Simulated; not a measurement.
# TiAl: two normal modes frozen in

How does the energy of TiAl (P4/mmm, No. 123; 2 atoms in the cell) change over two coordinates at once? A grid of runs gives the map.

Computed with an electronic-structure code (DFT PBEsol, scalar-relativistic, plane waves, PAW, unless a step's input says otherwise).

11 further runs of the same task are left out: 1 that didn't finish, 10 set aside as unsound or not needed.

### Step 1. The system as given

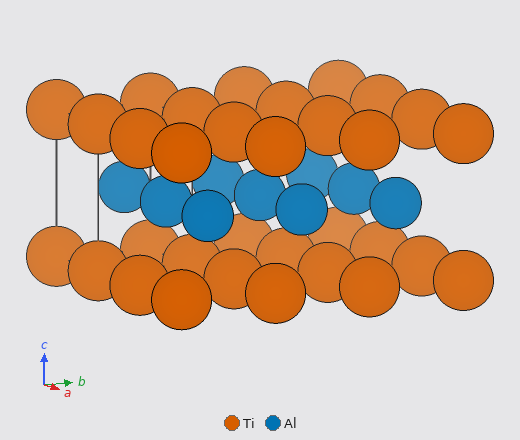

The starting structure, seen slightly off an axis (titanium orange, aluminium blue). 3×3×1 cells are drawn. Atoms on the faces are drawn again on the opposite ones.

Coordinates:

```cif
data_structure
_symmetry_space_group_name_H-M 'P4/mmm'
_symmetry_Int_Tables_number 123
_cell_length_a 2.7947
_cell_length_b 2.7947
_cell_length_c 4.0384
_cell_angle_alpha 90.000
_cell_angle_beta 90.000
_cell_angle_gamma 90.000
_cell_volume 31.54
loop_
_atom_site_label
_atom_site_type_symbol
_atom_site_symmetry_multiplicity
_atom_site_Wyckoff_symbol
_atom_site_fract_x
_atom_site_fract_y
_atom_site_fract_z
_atom_site_occupancy
Ti1 Ti 1 a 0.00000 0.00000 0.00000 1
Al1 Al 1 d 0.50000 0.50000 0.50000 1
```

This cell was relaxed beforehand with the same method: volume 15.77 Å³/atom, gap on the mesh none (metal).

### Step 2. Normal modes

input.yaml

```yaml
crystal:
  lattice:
    - [2.7947420408, 0.0, 0.0]
    - [0.0, 2.7947420408, 0.0]
    - [0.0, 0.0, 4.0383734491]
  atoms:
    - { symbol: Ti, position: [0.0, 0.0, 0.0] }
    - { symbol: Al, position: [0.5, 0.5, 0.5] }
basis:
  ecutwfc: 520.0
kpoints:
  mp_grid: { grid: [16, 16, 12] }
hamiltonian:
  xc: pbesol
  pseudopotentials: { kind: paw, paw: { folder: soft_1 } }
scf:
  occupations: { method: gaussian, width: 0.15 }
output:
  eigenvalues: true
phonons:
  method: fd
  supercell: [1, 1, 1]
  amplitude: 0.02
  eigenvectors: true
  dielectric: false
```

Started as:

```bash
> dft run input.yaml --threads 1 --pin off --max-ram 2048MiB --backend cpu --events-out ev --progress --plain --runs-dir out
```

What it wrote, cut to the lines that bear on the results:

```text
Warning: <dir> the record states the generating functional pbe (its physics header spells it `PBE`), which answers neither for hamiltonian.xc's functional nor for the pbesol family's — results may be inconsistent (PPs are generated against a specific XC)
[...]
Warning: RAYON_NUM_THREADS=1 ignored (pool sized by the plan → 1); use --threads N
[...]
Pseudopotentials: kind: paw
Pseudopotential: Ti, paw, valence charge 12, recommended cutoff 420 eV (normal), <dir>
Pseudopotential: Al, paw, valence charge 3, recommended cutoff 420 eV (normal), <dir>
Functional definition: PBEsol
[...]
Crystal: 2 atoms, lattice volume = 31.542 Å³
Basis set: ecut = 520 eV, 855 PW (Γ), exchange–correlation on 48×48×64 points (8 copies of the dense FFT grid, shifted against one another)
Bands: 12, of which v1, the nominal top of the filled ones, is band 8 counted from 1 (7 counted from 0)
Symmetry: 16 space group operations
k-points: 315 of 3072
[...]
SCF iter   1: F=—  HF=-2999.550107 eV  |F-HF|=—  |Δ(HF+E_count)|=         —  Δρ=4.56e-2  dr2=6.32e-1  ethr=3.10e-3  ⟨swp⟩=4.9  Hψ=18767  notcnv=0
[...]
Symmetry: 2 space group operations
[...]
SCF iter   6: F=-2999.281536 eV  HF=-2999.281536 eV  |F-HF|=1.46e-11  |Δ(HF+E_count)|=  4.58e-10  Δρ=6.84e-7  dr2=5.22e-11  ethr=1.00e-12  ⟨swp⟩=4.0  Hψ=31309  notcnv=0
[...]
SCF converged after 8 iterations
Free energy (F): -2999.282566 eV
[...]
E sigma→0 (E₀):  -2999.272434 eV
Entropy (-TS):   -0.020263 eV (-10.131 meV/atom)
Fermi energy:    11.196098 eV
[...]
--- Forces (eV/Å), atoms counted from 1 ---
  atom   1  Ti    -0.00000000    -0.00000000     0.00000000
  atom   2  Al    -0.00000000     0.00000000     0.00000000
[...]
--- Band table (eV; the first three rows and the last of 315) ---
  k-point 0: bands = ["-45.1036", "-21.6123", "-21.1509", "-21.1509", "2.0500", "9.2543", "10.3180", "10.8535", "13.4406", "13.4406", "14.6100", "17.5649"]
[...]
--- Phonons: 2 displaced members + reference (amplitude 0.02 Å, Σ member SCF iterations 13) ---
  symmetry images taken by strict's conditions (phonons.symmetry_images: auto; settled by no image being taken that strict refuses)
  ASR residual: 1.398e-4 → 0.000e0 eV/Å²; symmetrization residual: 9.919e-5 eV/Å²
  largest component of a force at the reference: 1.7e-31 eV/Å
  ASR residual per site (eV/Å²): 1.33e-4 1.40e-4
  Γ frequencies (cm⁻¹): 0.00 0.00 0.00 270.79 270.79 311.14
  density of states and harmonic sums: on the 22×22×15 q-mesh, interpolated from the force constants of a 1×1×1 supercell (no non-analytic term)
  largest difference from the sums on the solved wave vectors: F 4.44e-1 eV, S 7.03e-4 and C_V 2.58e-4 eV/K
[...]
```

Run time: 2.2 min. Hardware: 1 thread of Arm Neoverse N1, shared host; peak memory 0.82 GiB.

The modes, lowest first (cm⁻¹, without the LO–TO term): 1: 0, 2: 0, 3: 0, 4: 271, 5: 271, 6: 311. Three modes near zero are the rigid translations.

### Step 3. The grid

The energy is mapped over two normal modes frozen in (zone-centre modes of the cell shown).

- amplitude of mode 4 (271 cm⁻¹), largest displacement: 7 values from −0.162 to 0.162 Å
- amplitude of mode 6 (311 cm⁻¹), largest displacement: 7 values from −0.141 to 0.141 Å

Nothing else is relaxed (the cell and all other modes fixed). Energies count from the relaxed high-symmetry cell. Points are written as (first, second).

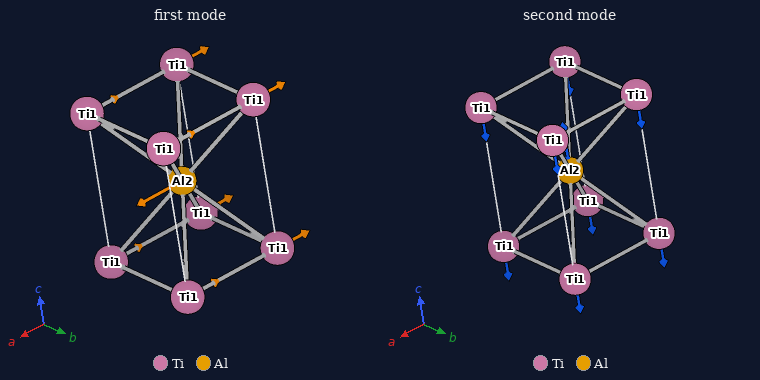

The reference structure; its two panels give the patterns of the first and the second mode as arrows.

Displacement patterns for an amplitude of 1 (Å):

| atom | x1 | y1 | z1 | x2 | y2 | z2 |
| --- | --- | --- | --- | --- | --- | --- |
| Ti1 | -0.564 | 0.000 | 0.000 | 0.000 | 0.000 | -0.564 |
| Al2 | 1.000 | 0.000 | 0.000 | 0.000 | 0.000 | 1.000 |

Below, 8 of the grid's runs; all are launched alike.

### Step 4. The run at (−0.162 Å, −0.047 Å)

input.yaml

```yaml
crystal:
  lattice:
    - [2.7947420408, 0.0, 0.0]
    - [0.0, 2.7947420408, 0.0]
    - [0.0, 0.0, 4.0383734491]
  atoms:
    - { symbol: Ti, position: [0.0326741114, 0.0, 0.0065602725] }
    - { symbol: Al, position: [0.4420340061, 0.5, 0.4883616509] }
basis:
  ecutwfc: 520.0
kpoints:
  mp_grid: { grid: [16, 16, 12] }
hamiltonian:
  xc: pbesol
  pseudopotentials: { kind: paw, paw: { folder: soft_1 } }
scf:
  occupations: { method: gaussian, width: 0.15 }
output:
  forces: true
  stress: true
  eigenvalues: true
```

Started as:

```bash
> dft run input.yaml --threads 1 --pin off --max-ram 2048MiB --backend cpu --events-out ev --progress --plain --runs-dir out
```

What it wrote, cut to the lines that bear on the results:

```text
Warning: <dir> the record states the generating functional pbe (its physics header spells it `PBE`), which answers neither for hamiltonian.xc's functional nor for the pbesol family's — results may be inconsistent (PPs are generated against a specific XC)
[...]
Warning: RAYON_NUM_THREADS=1 ignored (pool sized by the plan → 1); use --threads N
[...]
[... 4 set-up lines as earlier in the session ...]
[...]
Crystal: 2 atoms, lattice volume = 31.542 Å³
Basis set: ecut = 520 eV, 855 PW (Γ), exchange–correlation on 48×48×64 points (8 copies of the dense FFT grid, shifted against one another)
Bands: 12, of which v1, the nominal top of the filled ones, is band 8 counted from 1 (7 counted from 0)
[... 1 set-up line as earlier in the session ...]
Space group: Pm (ITA 6), of the structure as read, at distance tolerance 3.2e-5 Å
k-points: 882 of 3072 (time reversal used)
[...]
SCF iter   1: F=—  HF=-2999.393857 eV  |F-HF|=—  |Δ(HF+E_count)|=         —  Δρ=4.53e-2  dr2=6.60e-1  ethr=3.10e-3  ⟨swp⟩=4.8  Hψ=52805  notcnv=0
[...]
SCF iter   8: F=-2999.117444 eV  HF=-2999.117444 eV  |F-HF|=8.51e-10  |Δ(HF+E_count)|=   8.49e-9  Δρ=2.59e-6  dr2=1.72e-9  ethr=6.67e-10  ⟨swp⟩=5.1  Hψ=44919  notcnv=0
[...]
SCF converged after 8 iterations
Free energy (F): -2999.117444 eV
[...]
E sigma→0 (E₀):  -2999.106955 eV
Entropy (-TS):   -0.020978 eV (-10.489 meV/atom)
Fermi energy:    11.173360 eV
[...]
--- Forces (eV/Å), atoms counted from 1 ---
  atom   1  Ti    -1.14968155     0.00000000    -0.51073935
  atom   2  Al     1.14966776     0.00000000     0.51072662
[...]
--- Stress (GPa, compression-positive) ---
        0.317961       0.000000       1.610830
        0.000000       1.576868       0.000000
        1.610831       0.000000       3.822144
  P = ⅓ Tr σ = 1.9057 GPa (19.057 kbar)
--- Band table (eV; the first three rows and the last of 882) ---
  k-point 0: bands = ["-45.0914", "-21.6032", "-21.1444", "-21.1433", "2.0530", "9.2280", "10.2999", "10.8635", "13.4027", "13.4891", "14.6099", "17.4670"]
[...]
```

Run time: 76 s. Hardware: 1 thread of Arm Neoverse N1, shared host; peak memory 0.79 GiB.

Energy on the map's scale: 165 meV.

### Step 5. Point (−0.054 Å, −0.047 Å)

Changes to input.yaml since step 4:

```diff
@@ -6,4 +6,4 @@
   atoms:
-    - { symbol: Ti, position: [0.0326741114, 0.0, 0.0065602725] }
-    - { symbol: Al, position: [0.4420340061, 0.5, 0.4883616509] }
+    - { symbol: Ti, position: [0.0108913705, 0.0, 0.0065602725] }
+    - { symbol: Al, position: [0.480678002, 0.5, 0.4883616509] }
 basis:
```

Started as:

```bash
> dft run input.yaml --threads 1 --pin off --max-ram 2048MiB --backend cpu --events-out ev --progress --plain --runs-dir out
```

What it wrote, cut to the lines that bear on the results:

```text
[...]
SCF converged after 8 iterations
Free energy (F): -2999.249167 eV
[...]
E sigma→0 (E₀):  -2999.238999 eV
Entropy (-TS):   -0.020336 eV (-10.168 meV/atom)
Fermi energy:    11.192794 eV
[...]
--- Forces (eV/Å), atoms counted from 1 ---
  atom   1  Ti    -0.39671507     0.00000000    -0.45960749
  atom   2  Al     0.39671017     0.00000000     0.45959406
[...]
--- Stress (GPa, compression-positive) ---
        0.311170       0.000000       0.551214
        0.000000       0.444310       0.000000
        0.551214       0.000000       0.639972
  P = ⅓ Tr σ = 0.4652 GPa (4.652 kbar)
--- Band table (eV; the first three rows and the last of 882) ---
  k-point 0: bands = ["-45.1002", "-21.6096", "-21.1489", "-21.1487", "2.0520", "9.2369", "10.3114", "10.8737", "13.4330", "13.4431", "14.6084", "17.5467"]
[...]
```

Run time: 77 s. Hardware: 1 thread of Arm Neoverse N1, shared host; peak memory 0.79 GiB.

Energy on the map's scale: 33 meV.

### Step 6. The run at (−0.162 Å, −0.141 Å)

Changes to input.yaml since step 5:

```diff
@@ -6,4 +6,4 @@
   atoms:
-    - { symbol: Ti, position: [0.0108913705, 0.0, 0.0065602725] }
-    - { symbol: Al, position: [0.480678002, 0.5, 0.4883616509] }
+    - { symbol: Ti, position: [0.0326741114, 0.0, 0.0196808175] }
+    - { symbol: Al, position: [0.4420340061, 0.5, 0.4650849527] }
 basis:
@@ -21 +21,5 @@
   eigenvalues: true
+  write_density: true
+  write_potential: true
+  elf: true
+  volumetric_format: npy
```

Started as:

```bash
> dft run input.yaml --threads 1 --pin off --max-ram 2048MiB --backend cpu --events-out ev --progress --plain --runs-dir out
```

What it wrote, cut to the lines that bear on the results:

```text
Warning: <dir> the record states the generating functional pbe (its physics header spells it `PBE`), which answers neither for hamiltonian.xc's functional nor for the pbesol family's — results may be inconsistent (PPs are generated against a specific XC)
[...]
Warning: RAYON_NUM_THREADS=1 ignored (pool sized by the plan → 1); use --threads N
[...]
[... 4 set-up lines as earlier in the session ...]
[...]
Crystal: 2 atoms, lattice volume = 31.542 Å³
Basis set: ecut = 520 eV, 855 PW (Γ), exchange–correlation on 48×48×64 points (8 copies of the dense FFT grid, shifted against one another)
Bands: 12, of which v1, the nominal top of the filled ones, is band 8 counted from 1 (7 counted from 0)
[... 2 set-up lines as earlier in the session ...]
k-points: 882 of 3072 (time reversal used)
[...]
SCF iter   1: F=—  HF=-2999.335705 eV  |F-HF|=—  |Δ(HF+E_count)|=         —  Δρ=4.76e-2  dr2=9.49e-1  ethr=3.10e-3  ⟨swp⟩=4.8  Hψ=53289  notcnv=0
[...]
SCF iter   7: F=-2998.964108 eV  HF=-2998.964108 eV  |F-HF|=2.17e-8  |Δ(HF+E_count)|=   9.08e-7  Δρ=1.43e-5  dr2=4.44e-8  ethr=6.67e-10  ⟨swp⟩=5.5  Hψ=56847  notcnv=0
[...]
SCF converged after 7 iterations
Free energy (F): -2998.964108 eV
[...]
E sigma→0 (E₀):  -2998.954027 eV
Entropy (-TS):   -0.020161 eV (-10.081 meV/atom)
Fermi energy:    11.164444 eV
[...]
--- Forces (eV/Å), atoms counted from 1 ---
  atom   1  Ti    -1.28736839     0.00000000    -1.59853796
  atom   2  Al     1.28738950     0.00000000     1.59850662
[...]
--- Stress (GPa, compression-positive) ---
        2.381134       0.000000       4.897592
        0.000000       3.927288       0.000000
        4.897592       0.000000       6.177890
  P = ⅓ Tr σ = 4.1621 GPa (41.621 kbar)
--- Band table (eV; the first three rows and the last of 882) ---
  k-point 0: bands = ["-45.0757", "-21.5917", "-21.1354", "-21.1337", "2.0694", "9.1097", "10.2545", "11.0250", "13.3626", "13.4548", "14.5943", "17.4235"]
[...]
```

Wall time 1.7 min (1 thread of Arm Neoverse N1, shared host); peak memory 0.78 GiB.

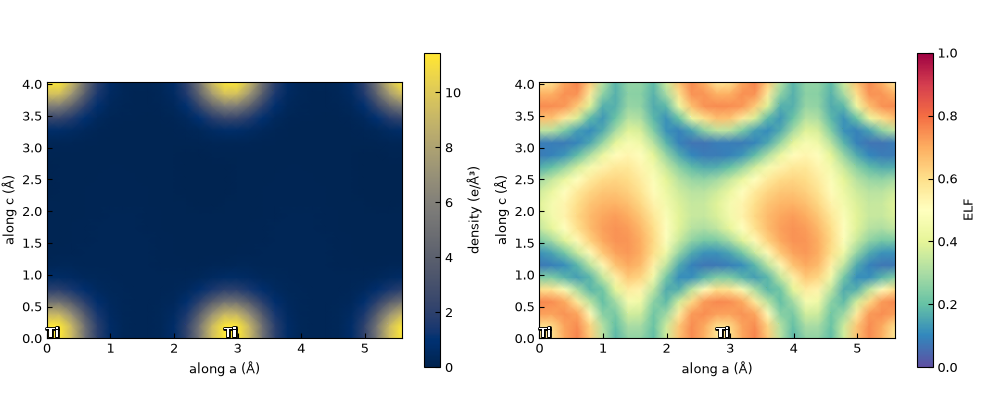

Density (left) and ELF (right) in a lattice plane of the grid's cell (edges 2.79 and 4.04 Å, at 0.000 of the third edge), which holds Ti. Only atoms in the plane are labelled. Both are smooth fields of the valence electrons: close to the nuclei they are not physical.

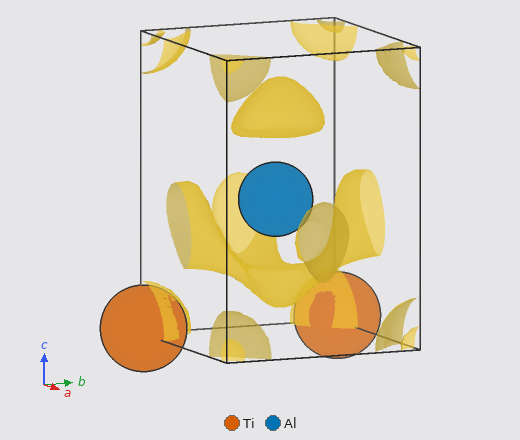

Surface of ELF = 0.68, drawn in one cell.

Outside the cores ELF peaks at 0.80 beside Al, off the lines to its neighbours, 1.2 Å from Al; 0.74 on the Al–Al line, 1.2 Å from Al.

That is 318 meV from the zero.

(Part 1 of 2 ends here.)
